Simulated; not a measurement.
# HfRe₂ seen along its three axes

HfRe₂ in the hexagonal space group P6₃/mmc, a = 5.220 Å and c = 8.569 Å. This is the relaxed structure, by PBEsol.

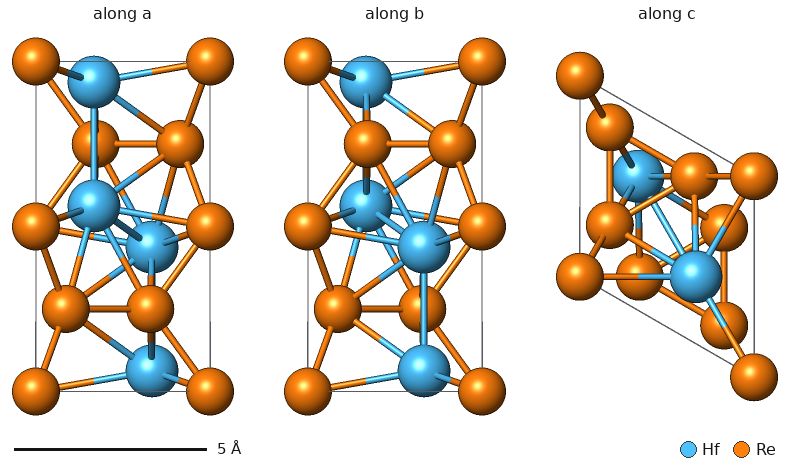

Down c the outline of the cell is a rhombus with angles of 60° and 120°, 5.22 Å on a side. The other two views show the cell's height c = 8.57 Å.

Atoms that lie behind one another merge in such a view: the 22 balls drawn show at 14 places down a, 14 places down b and 12 places down c.

Measured cost: 1.7 min on 4 threads of Arm Neoverse V1, shared host (cell relaxation, PBEsol, HfRe2, 12 atoms, k-mesh 9×9×4, cutoff 420 eV).
